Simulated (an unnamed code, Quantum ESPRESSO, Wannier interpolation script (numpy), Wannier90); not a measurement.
# Fe: Hall conductivities by two programs, part 2 of 2

Aim: run one cell of Fe through two programs and see how far the Hall conductivities agree.

unnamed code, and Quantum ESPRESSO with Wannier90; PBEsol, plane waves, spinors with spin–orbit coupling; Wannier interpolation.

So far. Step 4 (Berry-phase sums): On the meshes from coarse to fine the spin Hall component z:xy at 300 K reads 131, 126 and 126 (hbar/e) S/cm. The last step changes it by under 1 %, so at the Fermi energy the sum has settled for this model. Step 5 (SCF on spinors, Quantum ESPRESSO): The run ends ferromagnetic, in the typed pattern.

## 7. Overlaps, projections and spin matrices

Level of this step: PBEsol plane-wave DFT on spinors with spin-orbit coupling, PseudoDojo norm-conserving fully relativistic potentials; Wannier functions (Quantum ESPRESSO).

Overlaps between neighbouring points give spreads and the position operator; the spin matrices serve the spin current.

Input file pw2wan.in:

```
&inputpp
  outdir = './tmp', prefix = 'w', seedname = 'w'
  write_mmn = .true., write_amn = .true., write_spn = .true., spn_formatted = .true., write_uHu = .true.
/
```

On the command line:

```
$ OMP_NUM_THREADS=1 mpirun -n 4 pw2wannier90.x -in pw2wan.in > pw2wannier90.out
```

The log of the run:

```text
[excerpt: banner, timings and solver notes left out]
[banner, memory and clock lines left out]
     Reading nscf_save data
     ./tmp/w.save/
     IMPORTANT: XC functional enforced from input :
     Exchange-correlation= PBESOL
                           (   1   4  10   8   0   0   0)
     Any further DFT definition will be discarded
     Please, verify this is what you really want
     Reading collected, re-writing distributed wavefunctions
      Spin CASE ( non-collinear )
  Wannier mode is: standalone
  -----------------
  *** Reading nnkp
  -----------------
[...]
0.000000    0.000000    0.000000  0  1  1    1.000000
    0.000000    0.000000    0.000000  1  1  1    1.000000
[... cut ...]
  MMN calculated
  ------------------
  *** Compute  Spin
  ------------------
  Number of local k points =      343
     341     342     343
  SPIN calculated
  ----------------
  *** Compute Orb
  ----------------
  *** Compute  uHu
  Number of local k points =      343
     341     342     343
  uHu calculated
  *** SHC terms are not computed
  ----------------
  *** Write bands
  ----------------
  *** Plot info is not printed
  *** Parity info is not printed
  ------------
  *** Stop pp
  ------------
     Internal routines:
     Internal routines:
```

## 8. Wannier90

The subspace is chosen for smoothness across the zone with the frozen states kept; with no localisation steps the functions are the projections of the trial orbitals on that subspace.

Input file w.win:

```
num_wann = 18
num_bands = 38
exclude_bands = 1-8
dis_win_max = 69.79
dis_froz_max = 21.2
dis_num_iter = 100
dis_conv_tol = 1e-7
dis_mix_ratio = 0.8
num_iter = 0
conv_tol = 1e-6
conv_window = 4
num_print_cycles = 50
guiding_centres = true
spinors = true
spn_formatted = true
write_u_matrices = true
begin projections
f=0.000000,0.000000,0.000000:s;p;d
end projections
begin unit_cell_cart
ang
 -1.42016333 1.42016333 1.42016333
 1.42016333 -1.42016333 1.42016333
 1.42016333 1.42016333 -1.42016333
end unit_cell_cart
begin atoms_frac
Fe 0.00000000 0.00000000 0.00000000
end atoms_frac
mp_grid = 7 7 7
begin kpoints
 0.0000000000 0.0000000000 0.0000000000
 0.0000000000 0.0000000000 0.1428571429
 0.0000000000 0.0000000000 0.2857142857
 ... (the rest of the uniform mesh)
end kpoints
```

On the command line:

```
$ OMP_NUM_THREADS=1 mpirun -n 4 wannier90.x w > wannier90.out
```

The log of the run:

```text
[excerpt: banners, tables of k-points and intermediate centres left out]
                                    SYSTEM
                                    ------
                              Lattice Vectors (Ang)
                    a_1    -1.420163   1.420163   1.420163
                    a_2     1.420163  -1.420163   1.420163
                    a_3     1.420163   1.420163  -1.420163
                   Unit Cell Volume:      11.45710  (Ang^3)
                        Reciprocal-Space Vectors (Ang^-1)
                    b_1     0.000000   2.212135   2.212135
[...]
 All done: wannier90 exiting
```

Read from the output:

```
gauge-invariant spread : 9.909 Å²
diagonal spread        : 9.72e-6 Å²
off-diagonal spread    : 8.171 Å²
total spread           : 18.08 Å²
```

Interpolated by postw90 (geninterp) along a path through the zone, the model misses the run's bands near the Fermi energy by 7.1 meV r.m.s. (54 meV at most).

## 9. Sums over the zone

The same sums are made on Wannier90's model.

A script takes Wannier90's subspace and gauge as they are, with no iterations of its own, and reads the exact spin matrices. Pairs of states closer than 0.02 eV are damped in the spin and orbital sums (the key broadening serves the optics alone). Meshes are rounded to multiples of the Wannier mesh, and the results are averaged over the point group, which imposes its zeros and equalities. The key l_leaves_out drops the listed p shells from the orbital operator. Vectors are given as (σ_yz, σ_zx, σ_xy). The axis is that of the majority spin, which the programs print as a positive magnetization (up less down electrons); the magnetic moment of electrons points against their spin, so papers that count along it give the other sign.

Input file berry.in:

```
seed = w
model = wannier90
reduce_mesh = true
fermi_energy = 18.19856
temperature = 300
threads = 4
electrons = 8
moments = 0.000 0.000 2.207
meshes = 49 49 49  105 105 105  154 154 154
outer_window = 9.52 69.79
frozen_window = 9.52 21.2
l_leaves_out = 2  # p shells of the metals
broadening = 0.05
plane = -0.5 -0.5 -0.0  1 0 0  0 1 0
plane_points = 61
node_window = 0.2
node_mesh = 14
```

On the command line:

```
$ python berry.py berry.in
```

The log of the run:

```text
Wannier interpolation of Berry-phase quantities

 bands 38, functions 18, k-points 343 (7 7 7), neighbours 12
 states in the outer window: 30 to 37; frozen: 10 to 12
 subspace: Omega_I = 9.9086 A^2 [...]; least singular value of the projections 2.33e-01; [...]; share on the trial orbitals 0.9852
 total spread 18.0796 A^2
   n      centre (A)                     spread (A^2)
   1    0.0000    0.0000    0.0000     1.6054
   2    0.0000    0.0000    0.0000     1.6344
   3    0.0000    0.0000    0.0000     1.5606
   4    0.0000    0.0000    0.0000     1.5856
   5    0.0000    0.0000    0.0000     1.5606
   6    0.0000    0.0000    0.0000     1.5856
[...]
sums are averaged over 16 operations of the point group (8 with time reversal)
 Fermi level of the model for 8 electrons at 300 K: 18.1964 eV (-2 meV from the typed one)
 model ready after 19 s

 anomalous Hall conductivity at the Fermi level (S/cm)
   mesh            T = 0: yz          zx          xy    |  T: yz          zx          xy       seconds   points summed
   49   49   49          0.0         0.0      -829.7  |         0.0         0.0      -733.5      33.1    117649
  105  105  105          0.0         0.0      -726.5  |         0.0         0.0      -717.6      28.1     98784
  154  154  154          0.0         0.0      -704.3  |         0.0         0.0      -709.8      80.5    286062
 mesh 49 49 49: spin Hall z:xy x:yz y:zx     128.8     574.2     562.6; orbital    2108.5    2101.3    2125.0; Nernst   0.000   0.000   0.002
 mesh 105 105 105: spin Hall z:xy x:yz y:zx     129.1     623.1     647.3; orbital    2100.8    2103.9    2104.1; Nernst   0.000   0.000   0.247
 mesh 154 154 154: spin Hall z:xy x:yz y:zx     124.7     601.5     603.4; orbital    2101.9    2105.3    2104.7; Nernst   0.000   0.000   0.120
 largest part removed by the averaging on the shifted mesh 49 49 49 (noise of model and mesh): ahc 21, shc 177, ohc 13

 at the Fermi level, T = 300 K: states below 8.000, density of states 0.993 /eV a cell
 anomalous Nernst conductivity yz zx xy (A/(m K)):     0.000     0.000     0.120
 plasma energies xx yy zz (eV):    6.461    6.461    6.443
 spin moment of the model (muB):    0.000    0.000    2.209
 orbital moment about the atoms (muB):   0.0000   0.0000   0.0561
 spin Hall conductivity ((hbar/e) S/cm); rows current, columns field
   x         0.0        0.0        0.0
             0.0        0.0      601.5
             0.0     -603.4        0.0
   y         0.0        0.0     -601.5
             0.0        0.0        0.0
           603.4        0.0        0.0
   z         0.0      124.7        0.0
          -124.7        0.0        0.0
             0.0        0.0        0.0
 orbital (atom-centred) Hall conductivity ((hbar/e) S/cm); rows current, columns field
   x         0.0        0.0        0.0
             0.0        0.0     2105.3
             0.0    -2104.7        0.0
   y         0.0        0.0    -2105.3
             0.0        0.0        0.0
          2104.7        0.0        0.0
   z         0.0     2101.9        0.0
         -2101.9        0.0        0.0
             0.0        0.0        0.0
[...]
curvature map on 61 x 61 points: largest |Omega| x y z (A^2)        2.1        2.1        6.4

 touching points of neighbouring bands within 0.2 eV: 22 found (6 s; the search isn't exhaustive)
    k (fractional)              lower band  E-EF (eV)  Chern number
  -0.2511   0.2511   0.4265        7       0.051 line or unresolved
   0.2511  -0.2511   0.4265        7       0.051 line or unresolved
  -0.4726  -0.4726   0.4726        6       0.093       +1
  -0.4434   0.4434   0.2583        7       0.122 line or unresolved
  -0.4311   0.4311   0.2532        7       0.072 line or unresolved
   0.4311  -0.4311   0.2532        7       0.072 line or unresolved
  -0.3958   0.3958  -0.2336        7      -0.111 line or unresolved
   0.3958  -0.3958  -0.2336        7      -0.111 line or unresolved
   0.2288   0.2288  -0.2288        9      -0.034 line or unresolved
  -0.2228   0.2228  -0.2513        9       0.024 line or unresolved
   0.2228  -0.2228  -0.2513        9       0.024 line or unresolved
   0.2642  -0.2642  -0.4627        7       0.183 line or unresolved
  -0.2642   0.2642  -0.4627        7       0.183 line or unresolved
  -0.2288  -0.2288   0.2288        9      -0.034 line or unresolved
  -0.2625   0.2625  -0.4563        7       0.165 line or unresolved
   0.2625  -0.2625  -0.4563        7       0.165 line or unresolved
  -0.2609   0.2609  -0.2219        9       0.076 line or unresolved
   0.2609  -0.2609  -0.2219        9       0.076 line or unresolved
   0.4127  -0.4127   0.2440        7      -0.017 line or unresolved
  -0.4127   0.4127   0.2440        7      -0.017 line or unresolved
  -0.4694   0.4694   0.2657        7       0.199 line or unresolved
   0.4694  -0.4694   0.2657        7       0.199 line or unresolved

 done after 171 s
```

The job ended after 2.9 min (4 threads; peak memory 0.49 GiB; 11 min of CPU time).

The model follows the run's bands within 1.5 eV of the Fermi energy to 7.1 meV r.m.s. and 54 meV at worst, inside the 50 and 400 meV that were set as limits.

On the meshes from coarse to fine the Hall conductivity along the spin axis at 300 K reads -733, -718 and -710 S/cm. The last step changes it by about 1 %, so at the Fermi energy the sum has settled for this model.

On the meshes from coarse to fine the spin Hall component z:xy at 300 K reads 129, 129 and 125 (hbar/e) S/cm. The last step changes it by about 4 %.

## 10. Side by side

Potentials: norm-conserving in the unnamed code, norm-conserving in Quantum ESPRESSO (the same PseudoDojo files). Cutoffs 980 and 1047.6 eV, self-consistent meshes 10×10×10 and 10×10×10, smearing 0.05 and 0.05 eV.

```
                                              quantity   unnamed  Quantum ESPRESSO
          Hall conductivity along the spin axis (S/cm)      -704              -710
                spin Hall conductivity ((hbar/e) S/cm)       126               125
miss along the path near the Fermi energy, r.m.s. (eV)  0.006157            0.0071
```

The runs together. The anomalous Hall conductivity by shift of the Fermi energy, zero at the neutral filling:

```
shift of the Fermi energy (eV)  unnamed (S/cm)  Quantum ESPRESSO (S/cm)
                          -1.4          -10.5                     -224
                          -1.2           -761                     -792
                          -1.0           -945                     -950
                          -0.8            311                      295
                          -0.6           47.7                     11.2
                          -0.4           -461                     -505
                          -0.2           -659                     -639
                           0.0           -704                     -710
                           0.2           -622                     -610
                           0.4           -546                     -538
                           0.6           -416                     -412
                           0.8           -386                     -383
                           1.0           -395                     -396
                           1.2           -412                     -420
                           1.4           -480                     -471
```

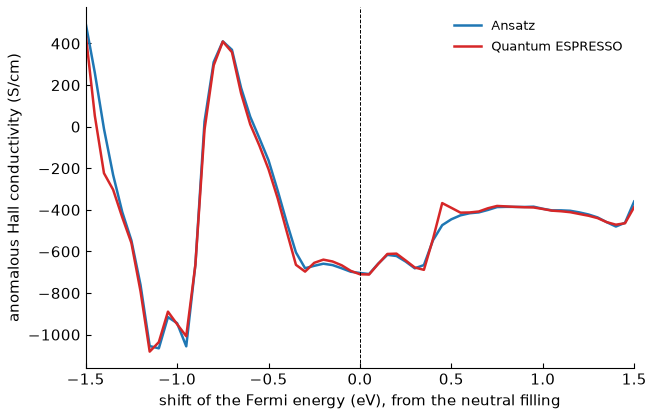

Anomalous Hall conductivity, plotted against shift of the Fermi energy.

## 11. Size in conductance quanta

The volume an atom is 11.46 Å³, and its cube root, d = 2.25 Å, serves as a length scale. One conductance quantum over that length gives (e²/h)/d = 3.874×10⁻⁵ S / 2.25×10⁻⁸ cm = 1722 S/cm. The computed -710 S/cm is -0.41 of that. For a sample with a resistivity of 50 μΩ cm (σ = 2×10⁴ S/cm, a value assumed for the example) the Hall angle would be -710/20000 = -3.5 %.

## 12. Results

| Property | Result |
| --- | --- |
| Hall conductivity along the spin axis, the unnamed code | -704 S/cm |
| Hall conductivity along the spin axis, Quantum ESPRESSO | -710 S/cm |
| spin Hall conductivity, the unnamed code | 126 (hbar/e) S/cm |
| spin Hall conductivity, Quantum ESPRESSO | 125 (hbar/e) S/cm |

What this shows: The Hall conductivities, -704 and -710, differ by 0.85 % of the larger, which lies inside the last mesh step of the sums (34), so no difference between the programs is shown. The spin Hall conductivities, 126 and 125, differ by 0.79 % of the larger, which lies inside the last mesh step of the sums (4.4), so no difference between the programs is shown. In doubt for the unnamed code: the spin Hall value (on the coarsest mesh the averaging over the point group removed a part that isn't small against it). A shift of the Fermi energy by ±0.1 eV moves the largest component of the unnamed-code model between -709 and -658 S/cm. Leaving out the off-diagonal position elements (the tight-binding limit) moves the Hall vector by 0.61 %. The Nernst value follows the slope of the Hall curve: the Mott formula on that slope gives 0.081 A/(m K) against 0.11 from the full integral. In doubt for Quantum ESPRESSO: the spin Hall value (on the coarsest mesh the averaging over the point group removed a part that isn't small against it). Over the scan the two curves (xy) lie furthest apart at a shift of -1.40 eV (-10.5 against -224), which is 20 % of the larger curve's peak. Both models are summed by one script on like meshes, so this tests the states and the Wannier functions, not the sum. The spin operators differ too: projected for the unnamed code, exact for Quantum ESPRESSO. postw90, at 0 K, on coarse meshes and at the typed Fermi energy, gives a Hall vector of (0, 0, -680) S/cm on 35×35×35 and a spin Hall component z:xy of 39.4 on 42×42×42; sums at 0 K on such meshes scatter, so these are rough checks. The self-consistent runs give net moments of 2.15 and 2.15 μB a cell. In the results only the spin Hall component with the spin along the moments is given; where spin–orbit splittings are small, it also hangs on the damping of close pairs (0.02 eV here). Only the intrinsic part is computed; wherever there are carriers, scattering adds side-jump and skew parts of either sign. The typed magnetic state was kept.

Computed beside measured (counted along the magnetisation):

```
             run  computed (S/cm)  measured  ratio
         unnamed              704      1032   0.68
Quantum ESPRESSO              710      1032   0.69
```

How well it matches: The last run gives 0.69 of the measured value, the right size but not more. The cited paper computes 753 S/cm itself, close to the value here, so the miss is not peculiar to this run. The direction of the moments in the measurement isn't matched here. Measured values hold side-jump and skew-scattering parts, disorder and temperature, and differ between samples; the intrinsic part is sensitive to where the functional puts states near the Fermi energy.

[Logs and program files are shortened in this print: banners, set-up blocks, solver, clock and traceback lines can be left out without a mark of their own.]

[Logs are printed without paths, hosts, clocks, repeated set-up lines and the standing remarks that a program may print on its own settings, such as how far it seeks lower states.]

[Hosts, paths, dates, database ids (printed as entryN), source tags and the programs' standing remarks are cut or masked in the printed files.]

[Where a cell is said to come from a database of computed structures, the database is the Materials Project.]

[Lattice constants of own cells that a recipe calls measured were typed without a cited source.]

[This study's Quantum ESPRESSO runs used version 7.5.]
